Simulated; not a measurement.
# O vacancy in MgRh₂O₄: how the atoms around it move

An O vacancy in MgRh₂O₄, a crystal with space group Fd3̄m: charge state −1, in a supercell of 55 atoms whose total spin moment was set to 1 μB. The atoms were relaxed with PBEsol.

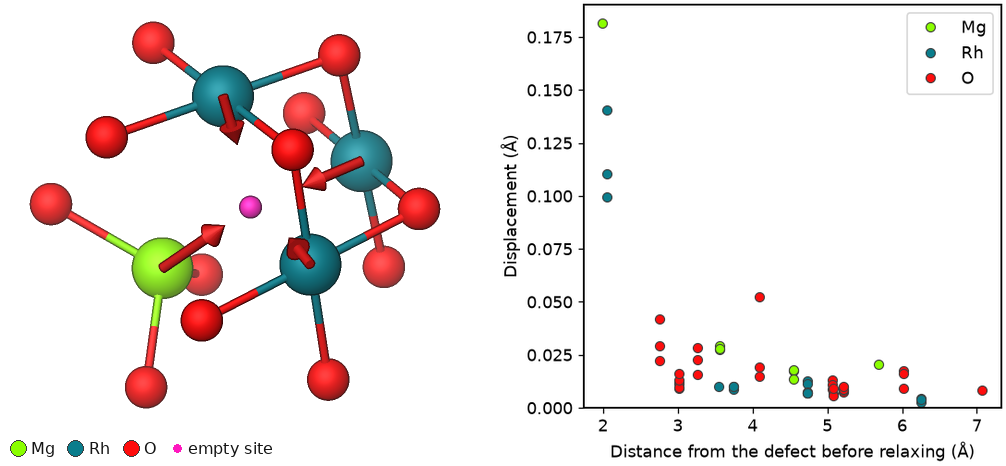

Left: the surroundings of the defect before relaxing, with arrows 8 times as long as the displacements. Right: how far each atom moves.

The nearest neighbours of the empty site are one Mg and three Rh. Their distance from it shrinks from 2.04 to 1.90 Å on average. The largest displacement is 0.18 Å; beyond 4.3 Å, half the shortest distance between a defect and its periodic image, no atom moves by more than 0.03 Å.

Measured cost: 2 min on 4 threads of Arm Neoverse V2, shared host (relaxation of atoms, PBEsol, spin-polarised, Mg8Rh16O31, 55 atoms, charge -1, k-mesh 1×1×1, cutoff 420 eV).
